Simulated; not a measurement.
# Run report: FeCo₃, single-point calculation

The run: single-point calculation of FeCo₃ (4 atoms in the cell). Method and program: DFT PBE, scalar-relativistic, plane waves, PAW, spin-polarised.

The structure derives from a Materials Project entry. It belongs to a series of runs on one base structure; here: kmesh: [16, 16, 16] Gamma-centred. Figures and captions count atoms from 1; the log counts them from 0 in places.

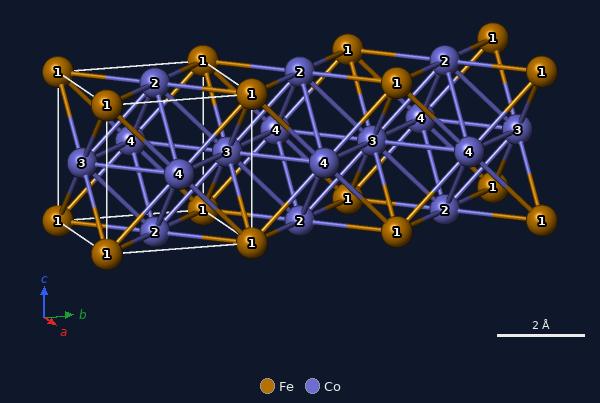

**Figure 1.** The structure as given in the input (ball-and-stick view of the cell of the calculation, repeated 1 × 3 × 1, seen slightly off an axis; atoms are numbered from 1 in the order of the input). Near neighbours in the crystal (not all of them lie inside the picture): Fe has 12 Co at 2.50 Å; Co has 8 Co at 2.50 Å and 4 Fe at 2.50 Å.

### Input
```yaml
crystal:
  lattice:
    - [3.53570262, 0.0, 0.0]
    - [0.0, 3.53570262, 0.0]
    - [0.0, 0.0, 3.53570262]
  atoms:
    - { symbol: Fe, position: [0.0, 0.0, 0.0], spin: 2.88 }
    - { symbol: Co, position: [0.5, 0.5, 0.0], spin: 1.85 }
    - { symbol: Co, position: [0.5, 0.0, 0.5], spin: 1.85 }
    - { symbol: Co, position: [0.0, 0.5, 0.5], spin: 1.85 }
basis:
  ecutwfc: 420
kpoints:
  mp_grid: { grid: [16, 16, 16] }
hamiltonian:
  xc: pbe
scf:
  occupations: { method: gaussian, width: 0.1 }
output:
  forces: true
  stress: true
  eigenvalues: true
  populations: true
magnetization:
  spin_polarized: true
```

Run as:
```bash
dft run input.yaml --threads 1 --pin off --max-ram 2560MiB --backend cpu --events-out ev --progress --plain --runs-dir out
```

### Log
```
Engine: dft, aarch64-unknown-linux-gnu
Pseudopotentials: kind: paw
Pseudopotential: Fe, paw, valence charge 16, recommended cutoff 420 eV (normal), Fe.paw
Pseudopotential: Co, paw, valence charge 17, recommended cutoff 420 eV (normal), Co.paw
Functional definition: PBE
  parameter kappa = 0.804
  parameter beta = 0.06672455060314922
  exchange = pbe_x(kappa = kappa, mu = beta*pi^2/3)
  correlation = pbe_c(beta = beta)
Crystal: 4 atoms, lattice volume = 44.201 Å³
Basis set: ecut = 420 eV, 847 PW (Γ), exchange–correlation on 48×48×48 points (8 copies of the dense FFT grid, shifted against one another)
Bands: 46, of which v1, the nominal top of the filled ones, is band 34 counted from 1 (33 counted from 0)
Symmetry: 48 space group operations
Space group: Pm-3m (ITA 221), of the structure as read, at distance tolerance 3.5e-5 Å
Magnetic group: BNS 221.92 (UNI 1594), of the structure as read, at distance tolerance 3.5e-5 Å
k-points: 165 of 4096
Non-local potential: Fe, projectors of the file, l = 0: 3, l = 1: 2, l = 2: 3, l = 3: 1
Non-local potential: Co, projectors of the file, l = 0: 3, l = 1: 2, l = 2: 3, l = 3: 1
PAW form: soft (Blöchl's): semilocal exchange-correlation on the pseudo side does not see the compensation charge
PAW one-centre angular grid: Fe, 590 points (default); XC on 64 Gauss nodes
PAW one-centre angular grid: Co, 590 points (default); XC on 64 Gauss nodes
Initial density: superposition of atomic densities (chi_scale 0.1, normalization cell)
Starting moments: Σ|m| = 8.43 μB on 4 of 4 sites
Initial wavefunctions: pseudopotential atomic-orbital guess
Functional: x = pbe(κ = 0.804, μ = 0.2195149727645171), c = pbe(β = 0.06672455060314922)
SCF iter   1: F=—  HF=-19857.867375 eV  |F-HF|=—  |Δ(HF+E_count)|=         —  Δρ=8.22e-2 (↑5.76e-2 ↓8.22e-2)  dr2=4.65e0  dr2_m=2.63e-1  M=7.425 μB ∫|m|=7.645 μB  β_m=0.30  ethr=3.10e-3  ⟨swp⟩=5.5  Hψ=48437  notcnv=0  defer=320
Mixer restart at iter 1: flushing history
preconditioner: auto → Kerker (q_TF=auto, 2.924 Å⁻¹)  [metal: Δε(μ)=0.002 eV  Ē_g=8.766 eV  σ=0.100 eV  W_gap=0.01  n_scr=18 (ndim 8)  ℏωp=33.0 eV  f_vac=0.000  D(μ)=4.59/eV (n_scr^D=56)]
spin=Collinear: Kerker preconditioning applied to the charge; magnetization (m = ρ↑ − ρ↓) channel mixes plain (no charge-response kernel on spin).
SCF iter   2: F=—  HF=-19856.399117 eV  |F-HF|=—  |Δ(HF+E_count)|=    1.47e0  Δρ=3.88e-2 (↑1.51e-2 ↓3.88e-2)  dr2=3.45e-1  dr2_m=2.45e-1  M=7.705 μB ∫|m|=8.004 μB  β_m=0.35  ethr=3.10e-3  ⟨swp⟩=2.3  Hψ=24589  notcnv=0  defer=1513
SCF iter   3: F=—  HF=-19857.462040 eV  |F-HF|=—  |Δ(HF+E_count)|=    1.06e0  Δρ=1.95e-2 (↑1.95e-2 ↓1.51e-2)  dr2=4.12e-2  dr2_m=9.55e-2  M=7.644 μB ∫|m|=8.025 μB  β_m=0.57  ethr=5.14e-4  ⟨swp⟩=2.0  Hψ=18002  notcnv=0  defer=1512
SCF iter   4: F=—  HF=-19858.588021 eV  |F-HF|=—  |Δ(HF+E_count)|=    1.13e0  Δρ=1.73e-2 (↑1.73e-2 ↓1.06e-2)  dr2=1.49e-1  dr2_m=2.31e-2  M=7.530 μB ∫|m|=8.002 μB  β_m=0.79  ethr=6.15e-5  ⟨swp⟩=2.0  Hψ=29234  notcnv=0  defer=1509
SCF iter   5: F=—  HF=-19858.899510 eV  |F-HF|=—  |Δ(HF+E_count)|=   3.11e-1  Δρ=1.04e-2 (↑1.04e-2 ↓5.01e-3)  dr2=5.77e-2  dr2_m=6.70e-3  M=7.461 μB ∫|m|=7.994 μB  β_m=0.61  ethr=6.15e-5  ⟨swp⟩=2.0  Hψ=29839  notcnv=0  defer=1513
SCF iter   6: F=—  HF=-19858.900017 eV  |F-HF|=—  |Δ(HF+E_count)|=   5.07e-4  Δρ=3.55e-3 (↑3.55e-3 ↓1.86e-3)  dr2=4.05e-3  dr2_m=2.11e-3  M=7.439 μB ∫|m|=7.980 μB  β_m=0.80  ethr=6.15e-5  ⟨swp⟩=2.0  Hψ=26103  notcnv=0  defer=1519
SCF iter   7: F=—  HF=-19858.901674 eV  |F-HF|=—  |Δ(HF+E_count)|=   1.66e-3  Δρ=1.12e-3 (↑4.82e-4 ↓1.12e-3)  dr2=9.79e-4  dr2_m=7.84e-5  M=7.440 μB ∫|m|=7.992 μB  β_m=0.90  ethr=6.04e-6  ⟨swp⟩=2.0  Hψ=20587  notcnv=0  defer=1519
SCF iter   8: F=—  HF=-19858.901586 eV  |F-HF|=—  |Δ(HF+E_count)|=   8.77e-5  Δρ=4.35e-4 (↑2.42e-4 ↓4.35e-4)  dr2=1.20e-4  dr2_m=7.55e-6  M=7.438 μB ∫|m|=7.992 μB  β_m=0.95  ethr=1.46e-6  ⟨swp⟩=1.7  Hψ=18002  notcnv=0  defer=1519
SCF iter   9: F=—  HF=-19858.901612 eV  |F-HF|=—  |Δ(HF+E_count)|=   2.63e-5  Δρ=2.99e-4 (↑1.49e-4 ↓2.99e-4)  dr2=5.67e-5  dr2_m=5.57e-6  M=7.436 μB ∫|m|=7.991 μB  β_m=0.97  ethr=1.79e-7  ⟨swp⟩=2.0  Hψ=20378  notcnv=0  defer=1519
SCF iter  10: F=—  HF=-19858.901614 eV  |F-HF|=—  |Δ(HF+E_count)|=   1.88e-6  Δρ=4.18e-5 (↑4.05e-5 ↓4.18e-5)  dr2=2.10e-6  dr2_m=2.64e-8  M=7.437 μB ∫|m|=7.992 μB  β_m=0.99  ethr=8.46e-8  ⟨swp⟩=2.2  Hψ=21572  notcnv=0  defer=1519
SCF iter  11: F=—  HF=-19858.901614 eV  |F-HF|=—  |Δ(HF+E_count)|=   2.15e-7  Δρ=2.27e-5 (↑2.27e-5 ↓2.22e-5)  dr2=4.63e-7  dr2_m=2.11e-9  M=7.437 μB ∫|m|=7.992 μB  β_m=0.84  ethr=3.14e-9  ⟨swp⟩=2.0  Hψ=21012  notcnv=0  defer=1519
SCF iter  12: F=—  HF=-19858.901614 eV  |F-HF|=—  |Δ(HF+E_count)|=   1.15e-7  Δρ=5.09e-6 (↑3.74e-6 ↓5.09e-6)  dr2=1.69e-8  dr2_m=1.55e-9  M=7.437 μB ∫|m|=7.992 μB  β_m=0.84  ethr=6.91e-10  ⟨swp⟩=2.2  Hψ=21521  notcnv=0  defer=1519
SCF iter  13: F=-19858.901614 eV  HF=-19858.901614 eV  |F-HF|=6.42e-9  |Δ(HF+E_count)|=  2.22e-10  Δρ=2.79e-6 (↑1.54e-6 ↓2.79e-6)  dr2=7.81e-9  dr2_m=3.49e-10  M=7.437 μB ∫|m|=7.992 μB  ethr=2.52e-11  ⟨swp⟩=7.0  Hψ=58905  notcnv=0
SCF 1 converged in 13 iterations: F = -19858.901614 eV  dr2 = 7.81e-9
  greatest PAW one-centre occupation: 1.002 electrons in one spin orbital (limit 2), on the Fe atom at site 0 (counted from 0), in its partial waves of l = 1
```

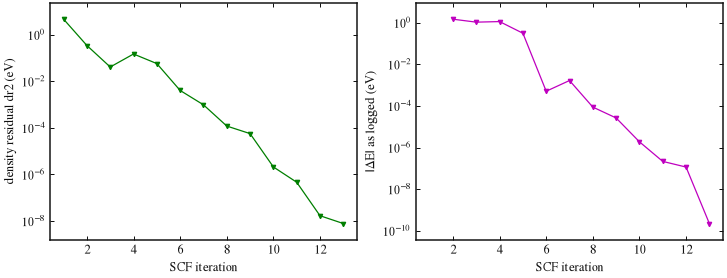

**Figure 2.** Convergence of the self-consistent field: density residual dr2 and size of the energy change against the SCF iteration. The residual comes down, with one marked jump up, by a factor of about 4, at step 4.

```
SCF converged after 13 iterations
Magnetization: 7.4367 μB (37.2184 up, 29.7816 down)
Absolute magnetization: 7.9933 μB (∫|ρ↑−ρ↓|, with the PAW one-centre terms)
Spin contamination: 0.1281 ħ² per cell (⟨S²⟩ above its minimum at these occupations)
Per-site moments (μB) at R_I (Å): [(2.618229504487225, 1.0312992107801802), (1.6856025078057957, 1.0312992107801802), (1.6856025078057961, 1.0312992107801802), (1.6856025078057963, 1.0312992107801802)]
Free energy (F): -19858.901614 eV
Harris-Foulkes:  -19858.901614 eV  (|F-HF|=6.42e-9)
Internal energy: -19858.882880 eV  (E = F + TS)
E sigma→0 (E₀):  -19858.892247 eV
Entropy (-TS):   -0.018734 eV (-4.683 meV/atom)
Fermi energy:    18.571475 eV
--- Per-component energies (eV) ---
  E_band       = -951.140120
  E_kinetic    = 1710.513880
  E_local      = -10615.677524  (includes V_loc(G=0)·N_el)
  E_nonlocal   = 1582.557429
  E_hartree    = 4452.218674
  E_xc         = -594.656901
  E_vxc        = -767.021633  (∫ρ·V_xc dr)
  E_paw        = -5912.792306  (= ΣΔE_a)
  E_vpaw       = -1765.953814  (= ΣTr[D̂ρ^β])
  E_aug_tail   = 0.001042  (compensation charges beyond the density's cutoff)
  E_ewald      = -10481.047173
  E_smearing   = -0.018734  (= −TS)
  E_closure    = -0.000000  (closes the sum)
  Σ components = -19858.901614   (vs F -19858.901614, Δ=0.00e0)
--- Forces (eV/Å), atoms counted from 1 ---
  atom   1  Fe    -0.00000000    -0.00000000    -0.00000000
  atom   2  Co     0.00000000    -0.00000000     0.00000000
  atom   3  Co     0.00000000    -0.00000000     0.00000000
  atom   4  Co     0.00000000     0.00000000     0.00000000
  max |Σ_I F_I| component: 3.11e-28 eV/Å
--- Stress (GPa, compression-positive) ---
        1.667288       0.000000       0.000000
       -0.000000       1.667288       0.000000
       -0.000000       0.000000       1.667288
  P = ⅓ Tr σ = 1.6673 GPa (16.673 kbar)
--- Band table (eV; the first three rows and the last of 330) ---
  k-point 0 ↑: bands = ["-77.4545", "-77.4040", "-77.4040", "-69.7969", "-40.8099", "-40.8099", "-40.8099", "-40.6352", "-40.6352", "-40.6352", "-40.5962", "-40.5962", "-40.5962", "-35.8369", "-35.8369", "-35.8369", "9.6267", "13.2765", "13.2765", "13.4028", "14.0139", "14.0139", "14.0139", "15.9915", "15.9915", "15.9915", "16.9911", "16.9911", "17.7399", "17.8288", "17.8288", "18.1377", "18.1377", "18.1377", "18.3554", "18.3554", "18.3554", "21.0501", "21.0501", "21.0501", "28.0798", "28.0798", "28.1909", "33.0356", "33.0356", "33.0356"]
  k-point 1 ↑: bands = ["-77.4541", "-77.4044", "-77.4040", "-69.7969", "-40.8089", "-40.8089", "-40.8082", "-40.6355", "-40.6355", "-40.6353", "-40.5981", "-40.5970", "-40.5970", "-35.8372", "-35.8370", "-35.8370", "9.6784", "13.2935", "13.3045", "13.4250", "14.0310", "14.0338", "14.0338", "15.9703", "16.0076", "16.0076", "16.9718", "16.9984", "17.7204", "17.8038", "17.8150", "18.0428", "18.0428", "18.1377", "18.2786", "18.2786", "18.3554", "20.7800", "21.2321", "21.2321", "28.0891", "28.1523", "28.4709", "32.8632", "32.8632", "32.8761"]
  k-point 2 ↑: bands = ["-77.4529", "-77.4056", "-77.4039", "-69.7969", "-40.8059", "-40.8059", "-40.8029", "-40.6365", "-40.6365", "-40.6355", "-40.6037", "-40.5989", "-40.5989", "-35.8381", "-35.8372", "-35.8372", "9.8324", "13.3353", "13.3863", "13.4951", "14.0822", "14.0936", "14.0936", "15.9082", "16.0561", "16.0561", "16.9153", "17.0202", "17.6564", "17.7302", "17.7371", "17.7371", "17.7810", "18.1379", "18.1511", "18.1511", "18.3555", "20.1002", "21.6985", "21.6985", "28.1182", "28.1815", "29.3709", "32.2164", "32.2164", "32.4559"]
  k-point 164 ↓: bands = ["-75.3554", "-75.3554", "-75.3554", "-66.7339", "-38.8763", "-38.7568", "-38.7568", "-38.7568", "-38.5944", "-38.5944", "-38.5638", "-38.5638", "-38.5638", "-32.8501", "-32.8501", "-32.8501", "14.4055", "14.4055", "14.4055", "14.4896", "17.5667", "17.5667", "17.5667", "17.7129", "17.7129", "17.7129", "17.8684", "17.8684", "18.1747", "18.3157", "18.3157", "18.3157", "19.8389", "19.8389", "19.8389", "20.2757", "20.2757", "20.2757", "20.4116", "20.4116", "25.8901", "25.8901", "25.8901", "26.1656", "39.3890", "39.3890"]
--- Löwdin populations: 4 sites ---
  site symbol       q [e]    m [muB]
     0     Fe     15.7871     2.6644
     1     Co     16.7698     1.6777
     2     Co     16.7698     1.6777
     3     Co     16.7698     1.6777
  spilling = 0.013484 (of n_electrons = 67.000000)
```

### File populations.tsv
```
# site	symbol	l	j	q_up	q_dn
# orbitals = lowdin
# n_electrons = 67.000000
# spilling = 0.013484
0	Fe	0_3S	-	0.993236	0.993731
0	Fe	0_4S	-	0.462386	0.486522
0	Fe	1_3P	-	2.998538	2.998351
0	Fe	2_3D	-	4.771554	2.082738
1	Co	0_3S	-	0.993595	0.993778
1	Co	0_4S	-	0.454763	0.494655
1	Co	1_3P	-	2.998801	2.998511
1	Co	2_3D	-	4.776630	3.059109
2	Co	0_3S	-	0.993595	0.993778
2	Co	0_4S	-	0.454763	0.494655
2	Co	1_3P	-	2.998801	2.998511
2	Co	2_3D	-	4.776630	3.059109
3	Co	0_3S	-	0.993595	0.993778
3	Co	0_4S	-	0.454763	0.494655
3	Co	1_3P	-	2.998801	2.998511
3	Co	2_3D	-	4.776630	3.059109
```

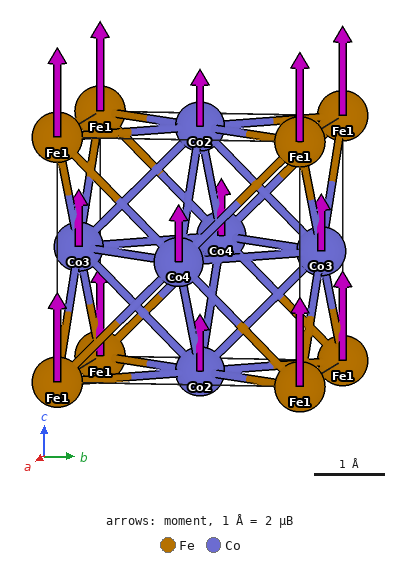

**Figure 3.** Magnetic moments of the sites as pink arrows (ball-and-stick view of the cell of the calculation, seen at an oblique angle; atoms are numbered from 1 in the order of the input); small moments hardly show. The run is collinear, so the axis drawn is arbitrary. Site moments: Fe1 (2.62 μB); all 3 Co atoms (1.69 μB). They are counted near the atoms and needn't add up to the moment of the cell.

### Key numbers

| quantity | value |
| --- | --- |
| outcome | converged |
| space group (tolerance 0.01 Å) | Pm-3m (221) |
| electrons treated | 67 |
| free energy | −19858.9016 eV |
| Fermi energy | 18.571 eV |
| gap on the k-point mesh | none (metallic) |
| net moment of the cell | 7.44 μB |
| integrated absolute moment | 7.99 μB |
| pressure | 1.67 GPa |
| largest force (length of the vector) | under 0.001 eV/Å |
| hardware | 1 thread of Arm Neoverse V2, 24 GiB of memory available, shared host |
| wall time | 53 s |
| peak memory | 0.78 GiB |
